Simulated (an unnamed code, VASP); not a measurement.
**InSe in two plane-wave programs**

Aim: how closely do two programs agree when they are given the same cell, functional and k mesh? The cell comes out of the VASP series on this material, whose earlier steps may have relaxed, scaled or displaced it; both programs get it as it stands.

Main program and level: unnamed code; plane waves, with VASP 6.6.1 beside it; relaxation of cell and atoms at LDA.

## (1) Set-up

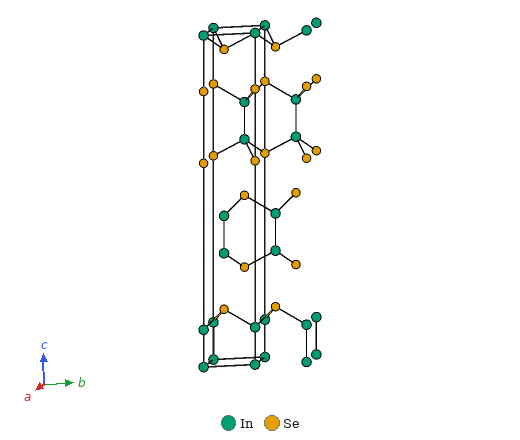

The starting structure, seen slightly off an axis (indium teal, selenium orange). 1×2×1 cells are drawn. This picture shows the conventional cell, with its axes. Bonds to atoms that aren't drawn are left out. Some periodic images of atoms are drawn too.

Coordinates:

```cif
data_structure
_symmetry_space_group_name_H-M 'R3m:H'
_symmetry_Int_Tables_number 160
_cell_length_a 3.9781
_cell_length_b 3.9781
_cell_length_c 24.3823
_cell_angle_alpha 90.000
_cell_angle_beta 90.000
_cell_angle_gamma 120.000
_cell_volume 334.15
loop_
_atom_site_label
_atom_site_type_symbol
_atom_site_symmetry_multiplicity
_atom_site_Wyckoff_symbol
_atom_site_fract_x
_atom_site_fract_y
_atom_site_fract_z
_atom_site_occupancy
In1 In 3 a 0.00000 0.00000 0.11239 1
In2 In 3 a 0.66667 0.33333 0.33316 1
Se1 Se 3 a 0.66667 0.33333 0.16433 1
Se2 Se 3 a 0.33333 0.66667 0.28115 1
```

## (2) the unnamed code: relaxation of cell and atoms, LDA

The unnamed code runs on its default PAW (the set named soft_2) files.

The relaxed volume is the usual yardstick between codes: its relative difference is about their pressure difference at one cell divided by the bulk modulus.

input.yaml reads:

```yaml
crystal:
  lattice:
    - [1.9890253529, 1.1483643229, 8.1274262919]
    - [-1.9890253529, 1.1483643229, 8.1274262919]
    - [0.0, -2.2967286459, 8.1274262919]
  atoms:
    - { symbol: In, position: [0.8876072909, 0.8876072909, 0.8876072909] }
    - { symbol: In, position: [0.0001739159, 0.0001739159, 0.0001739159] }
    - { symbol: Se, position: [0.1689998719, 0.1689998719, 0.1689998719] }
    - { symbol: Se, position: [0.3855189214, 0.3855189214, 0.3855189214] }
hamiltonian:
  xc: lda
  pseudopotentials: { kind: paw }
kpoints:
  mp_grid: { grid: [6, 6, 6] }
scf:
  occupations: { method: gaussian, width: 0.03 }
relax:
  f_tol: 0.01
  max_steps: 60
  cell: { stress_tol: 0.05 }
output:
  forces: true
  stress: true
  write_density: true
  write_potential: true
  elf: true
  volumetric_format: npy
```

Command:

```
$ dft run input.yaml --threads 4 --pin off --max-ram 9216MiB --backend cpu --events-out ev --progress --plain --runs-dir out
```

Numbers of over 12 decimals in the logs are rounded to 6 here.

Output:

```text
basis.fft_grid_basis auto: the FFT boxes are laid along the combinations [[1, -1, 0], [0, 1, 0], [0, -1, 1]] of the cell's own vectors, 3.978, 8.446 and 3.978 Å long. The dense box has 27×60×27 points. Along the cell's own vectors, as sized, it would have 60×60×60, 4.94 times as many. Of the 6 symmetry operations that the crystal satisfies within crystal.symmetry.tolerance (time reversal apart; of a slab, those that  [...]
Engine: dft, aarch64-unknown-linux-gnu
Pseudopotentials: kind: paw
Pseudopotential: In, paw, valence charge 13, recommended cutoff 420 eV (normal), In.paw
Pseudopotential: Se, paw, valence charge 16, recommended cutoff 420 eV (normal), Se.paw
Functional definition: SPW92
  exchange = slater_x
  correlation = pw_c
Crystal: 4 atoms, lattice volume = 111.384 Å³
Basis set: ecut = 420 eV, 2205 PW (Γ), FFT grids on a1−a2, a2, −a2+a3
Bands: 35, of which v1, the nominal top of the filled ones, is band 29 counted from 1 (28 counted from 0)
Symmetry: 6 space group operations
Space group: R3m (ITA 160), of the structure as read, at distance tolerance 4.8e-5 Å
k-points: 32 of 216 (time reversal used)
Non-local potential: In, projectors of the file, l = 0: 2, l = 1: 2, l = 2: 2, l = 3: 2
Non-local potential: Se, projectors of the file, l = 0: 2, l = 1: 2, l = 2: 3, l = 3: 1
PAW form: soft (Blöchl's): semilocal exchange-correlation on the pseudo side does not see the compensation charge
PAW frozen core: In, regenerated for the run's functional, and the local potential with it (the file was generated under x = pbe(κ = 0.804, μ = 0.219515), c = pbe(β = 0.066725))
PAW frozen core: Se, regenerated for the run's functional, and the local potential with it (the file was generated under x = pbe(κ = 0.804, μ = 0.219515), c = pbe(β = 0.066725))
PAW one-centre angular grid: In, 590 points (default); XC on 64 Gauss nodes
PAW one-centre angular grid: Se, 590 points (default); XC on 64 Gauss nodes
Initial density: superposition of atomic densities (neutral atoms: chi_scale 0, normalization atom), corrected by the library's trained network
Initial wavefunctions: pseudopotential atomic-orbital guess
Functional: x = slater, c = lda
SCF iter   1: F=—  HF=-21682.760984 eV  |F-HF|=—  |Δ(HF+E_count)|=         —  Δρ=6.89e-3  dr2=5.58e-2  ethr=1.77e-3  ⟨swp⟩=6.9  Hψ=4904  notcnv=0
preconditioner: auto → Resta (q_TF=auto, 2.447 Å⁻¹)  ε∞=3.4  [insulator: Δε(μ)=0.165 eV  Ē_g=13.923 eV  σ=0.030 eV  W_gap=1.00  n_scr=30 (ndim 8)  ℏωp=21.7 eV  f_vac=0.064  D(μ)=0.00/eV (n_scr^D=0)  ε∞_Penn≈3.4]
SCF iter   2: F=—  HF=-21682.746953 eV  |F-HF|=—  |Δ(HF+E_count)|=   1.40e-2  Δρ=2.88e-3  dr2=5.06e-3  ethr=9.62e-5  ⟨swp⟩=3.9  Hψ=2173  notcnv=0  defer=37
SCF iter   3: F=—  HF=-21682.745849 eV  |F-HF|=—  |Δ(HF+E_count)|=   1.10e-3  Δρ=9.24e-4  dr2=7.21e-4  ethr=8.72e-6  ⟨swp⟩=2.0  Hψ=1403  notcnv=0  defer=37
SCF iter   4: F=—  HF=-21682.745759 eV  |F-HF|=—  |Δ(HF+E_count)|=   8.95e-5  Δρ=2.30e-4  dr2=5.52e-5  ethr=1.24e-6  ⟨swp⟩=2.0  Hψ=1254  notcnv=0  defer=37
SCF iter   5: F=—  HF=-21682.745756 eV  |F-HF|=—  |Δ(HF+E_count)|=   2.95e-6  Δρ=4.65e-5  dr2=2.42e-6  ethr=9.51e-8  ⟨swp⟩=3.0  Hψ=2001  notcnv=0  defer=37
SCF iter   6: F=—  HF=-21682.745757 eV  |F-HF|=—  |Δ(HF+E_count)|=   7.94e-7  Δρ=9.69e-6  dr2=1.44e-7  ethr=4.17e-9  ⟨swp⟩=2.0  Hψ=2002  notcnv=0  defer=37
SCF iter   7: F=-21682.745757 eV  HF=-21682.745757 eV  |F-HF|=1.01e-9  |Δ(HF+E_count)|=   3.42e-8  Δρ=3.75e-6  dr2=2.13e-8  ethr=1.72e-10  ⟨swp⟩=8.0  Hψ=7680  notcnv=0
SCF 1 converged in 7 iterations: F = -21682.745757 eV  dr2 = 2.13e-8
  greatest PAW one-centre occupation: 1.000 electrons in one spin orbital (limit 2), on the Se atom at site 2 (counted from 0), in its partial waves of l = 2
relax step   1: F+E_penalty+E_count = -21682.74575715 eV  Δ(F+E_penalty+E_count) = +0.000e0 eV  max|allowed force component| = 2.392e-2 eV/Å  Δτ_max = 0.0000 Å  P = -0.127 GPa  Ω = 111.384 Å³  (7 SCF iters, dr2 threshold 1.00e-7 eV, accepted)
[...]
relax step   2: F+E_penalty+E_count = -21682.74571037 eV  Δ(F+E_penalty+E_count) = +4.677e-5 eV  max|allowed force component| = 3.012e-2 eV/Å  Δτ_max = 0.0084 Å  P = +0.101 GPa  Ω = 111.234 Å³  energy of the carried Pulay correction = +2.689e-5 eV  (5 SCF iters, dr2 threshold 5.66e-8 eV, rejected (line search))
[...]
relax step   3: F+E_penalty+E_count = -21682.74591137 eV  Δ(F+E_penalty+E_count) = -1.542e-4 eV  max|allowed force component| = 7.762e-4 eV/Å  Δτ_max = 0.0010 Å  P = +0.010 GPa  Ω = 111.158 Å³  energy of the carried Pulay correction = +4.043e-5 eV  (8 SCF iters, accepted)
[...]
relax step   4: F+E_penalty+E_count = -21682.74587685 eV  Δ(F+E_penalty+E_count) = +3.452e-5 eV  max|allowed force component| = 7.808e-4 eV/Å  Δτ_max = 0.0000 Å  P = +0.010 GPa  Ω = 111.158 Å³  stress off target by 1.14e-2 GPa  SCF on the basis re-selected at this cell (its energy is not comparable with the rows above)  (4 SCF iters)
basis re-selected at this cell: Δ(F+E_penalty+E_count) = +3.452e-5 eV, ΔP = +0.000 GPa vs the last step (what re-selecting the basis moved, of the pressure what is left beyond the Pulay correction that the steps carried, after the strain that the cell walked since its last selection, with what the two solves' SCF thresholds leave and, on support functions, any second-order correction that the steps lacked; it is no m [...]
SCF converged after 4 iterations
Free energy (F): -21682.745877 eV
Harris-Foulkes:  -21682.745877 eV  (|F-HF|=7.28e-12)
Internal energy: -21682.745877 eV  (E = F + TS)
E sigma→0 (E₀):  -21682.745877 eV
Entropy (-TS):   -0.000000 eV (-0.000 meV/atom)
Fermi energy:    7.816486 eV
--- Per-component energies (eV) ---
  E_band       = -899.898212
  E_kinetic    = 726.851657
  E_local      = -7732.129749  (includes V_loc(G=0)·N_el)
  E_nonlocal   = -437.840830
  E_hartree    = 3561.434241
  E_xc         = -634.430881
  E_vxc        = -399.418597  (∫ρ·V_xc dr)
  E_paw        = -11685.111243  (= ΣΔE_a)
  E_vpaw       = -180.228053  (= ΣTr[D̂ρ^β])
  E_aug_tail   = -0.001150  (compensation charges beyond the density's cutoff)
  E_ewald      = -5486.521718
  E_core_change = 5.003797  (= ΣΔE_core)
  E_smearing   = -0.000000  (= −TS)
  E_closure    = 0.000000  (closes the sum)
  Σ components = -21682.745877   (vs F -21682.745877, Δ=0.00e0)
--- Forces (eV/Å), atoms counted from 1 ---
  atom   1  In     0.00000000    -0.00000000     0.00041468
  atom   2  In     0.00000000     0.00000000    -0.00078044
  atom   3  Se    -0.00000000    -0.00000000     0.00055627
  atom   4  Se    -0.00000000     0.00000000    -0.00018896
  max |Σ_I F_I| component: 1.55e-6 eV/Å
--- Stress (GPa, compression-positive) ---
        0.011446       0.000000       0.000000
        0.000000       0.011446       0.000000
        0.000000       0.000000       0.006047
  P = ⅓ Tr σ = 0.0096 GPa (0.096 kbar)
--- Band table (eV; the first three rows and the last of 32) ---
  k-point 0: bands = [... 25 lower, 6.2488, 6.2488, 6.4226, 6.4226, 9.4221, 9.6341, 11.9028, 11.9028, ... 2 higher]
  k-point 1: bands = [... 25 lower, 5.8302, 5.9029, 6.1399, 6.5339, 9.7721, 10.2464, 11.2853, 12.0768, ... 2 higher]
  k-point 2: bands = [... 25 lower, 5.3738, 5.5595, 5.6122, 6.3426, 8.9823, 9.6584, 11.3080, 11.8725, ... 2 higher]
  k-point 31: bands = [... 25 lower, 6.1704, 6.5123, 6.5123, 7.7256, 7.9074, 9.6923, 11.7823, 11.7823, ... 2 higher]
--- Relaxed structure (3 steps of the walk, 2 accepted, 1 SCFs on fresh bases) ---
  F+E_penalty+E_count = -21682.74587685 eV   max|allowed force component| = 7.808e-4 eV/Å   (the final SCF, on the basis selected at the relaxed cell)
  cell:  # Å, volume = 111.1578 Å³
    - [1.988049, 1.147800, 8.118862]
    - [-1.988049, 1.147800, 8.118862]
    - [0, -2.295601, 8.118862]
  atoms:
    - { symbol: In, position: [0.887599, 0.887599, 0.887599] }
    - { symbol: In, position: [0.000184413, 0.000184413, 0.000184413] }
    - { symbol: Se, position: [0.169038, 0.169038, 0.169038] }
    - { symbol: Se, position: [0.385478, 0.385478, 0.385478] }
```

It took 12 s on 4 threads of Arm Neoverse V1, shared host; peak memory 0.45 GiB; 47 s of CPU time.

(Continued in part 2 of 2.)

[Lines on the potential files, build, host, timing and source positions are cut from VASP's logs without a mark.]

[Logs are printed without paths, hosts, clocks, repeated set-up lines and the standing remarks that a program may print on its own settings, such as how far it seeks lower states.]

[Hosts, paths, dates, database ids (printed as entryN), source tags and the programs' standing remarks are cut or masked in the printed files.]
